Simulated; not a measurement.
# Zn3As: the cost of one run

Computed with an electronic-structure code (DFT PBEsol, scalar-relativistic, plane waves, PAW, unless a step's input says otherwise).

1 further run of the same task is left out (it didn't finish).

## Step 1: The starting structure

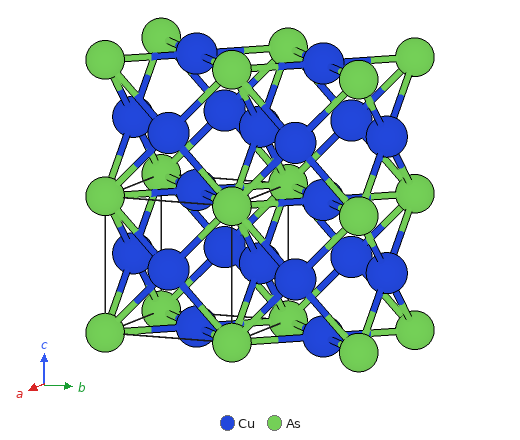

The starting structure, seen slightly off an axis (copper blue, arsenic green). 1×2×2 cells are drawn. Atoms on the faces are drawn again on the opposite ones.

As a file:

```cif
data_structure
_symmetry_space_group_name_H-M 'P 1'
_symmetry_Int_Tables_number 1
_cell_length_a 3.7029
_cell_length_b 3.7029
_cell_length_c 3.7029
_cell_angle_alpha 90.000
_cell_angle_beta 90.000
_cell_angle_gamma 90.000
_cell_volume 50.77
loop_
_atom_site_label
_atom_site_type_symbol
_atom_site_fract_x
_atom_site_fract_y
_atom_site_fract_z
_atom_site_occupancy
Cu1 Cu 0.00000 0.50000 0.50000 1
Cu2 Cu 0.50000 0.00000 0.50000 1
Cu3 Cu 0.50000 0.50000 0.00000 1
As1 As 0.00000 0.00000 0.00000 1
```

The structure comes from the Materials Project (structure only).

## Step 2: One element swapped, cell strained: Cu → Zn, first probe

What differs from the listed cell: Zn takes all sites of Cu, and lengths are scaled by 0.965 as a first guess of the size; strain xx, yy, zz, yz, xz, xy = -3.0, -3.0, -3.0, +0.0, +0.0, +0.0 %.

Input file input.yaml:

```yaml
crystal:
  lattice:
    - [3.4674973247, 0.0, 0.0]
    - [0.0, 3.4674973247, 0.0]
    - [0.0, 0.0, 3.4674973247]
  atoms:
    - { symbol: Zn, position: [0.0, 0.5, 0.5] }
    - { symbol: Zn, position: [0.5, 0.0, 0.5] }
    - { symbol: Zn, position: [0.5, 0.5, 0.0] }
    - { symbol: As, position: [0.0, 0.0, 0.0] }
basis:
  ecutwfc: 420
kpoints:
  mp_grid: { grid: [6, 6, 6] }
hamiltonian:
  xc: pbesol
scf:
  occupations: { method: gaussian, width: 0.1 }
output:
  forces: true
  stress: true
  eigenvalues: true
```

The run is started by

```sh
> dft run input.yaml --threads 1 --pin off --max-ram 1331MiB --backend cpu --events-out ev --progress --plain --runs-dir out
```

Q: Estimate wall time and peak memory on 1 thread of an Arm CPU, shared host.

About 2.7 s, with a peak of 0.31 GiB.
